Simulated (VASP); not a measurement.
# Where the states of TaSb₂ lie

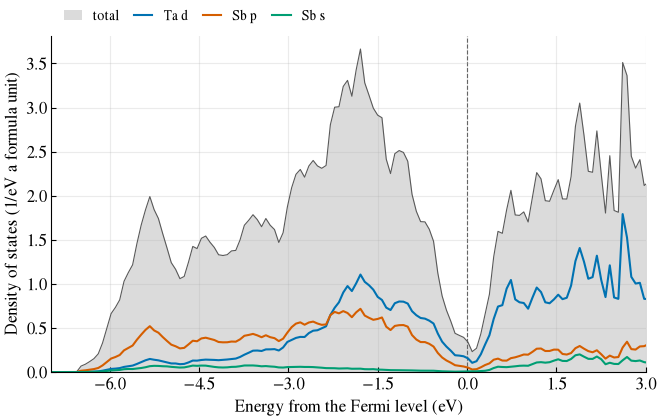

TaSb₂, monoclinic, space group C2/m (No. 12), with a = 10.234 Å, b = 3.637 Å, c = 8.283 Å and β = 120.5°. Calculated in VASP with the PBEsol functional (12 × 12 × 6 k-points). The cell was relaxed with PBEsol. Zero is the Fermi level.

At the Fermi level there are 0.37 states per eV and formula unit. The Fermi level lies in a dip, since the 2 eV below it average 2.0. Free of electron–phonon enhancement, the electronic heat capacity that goes with it has γ = 0.87 mJ/(mol K²). The filled states reach without a break from zero down to about −6.5 eV and hold 11 electrons a formula unit. The uppermost eV alone is a mix of Ta d (35 %) and Sb p (20 %). The run's other 10 electrons a formula unit lie deeper. Shares are parts of the total, and like the curves by orbital they count only what lies inside spheres round the atoms. The run leaves out spin–orbit coupling, which for Ta and Sb splits and shifts bands noticeably.

The run (VASP, SCF and DOS, PBEsol, TaSb2, 6 atoms, k-mesh 12×12×6, cutoff 400 eV) took 2.6 min on 4 MPI ranks of AMD EPYC 9R45 (Zen 5), shared host.
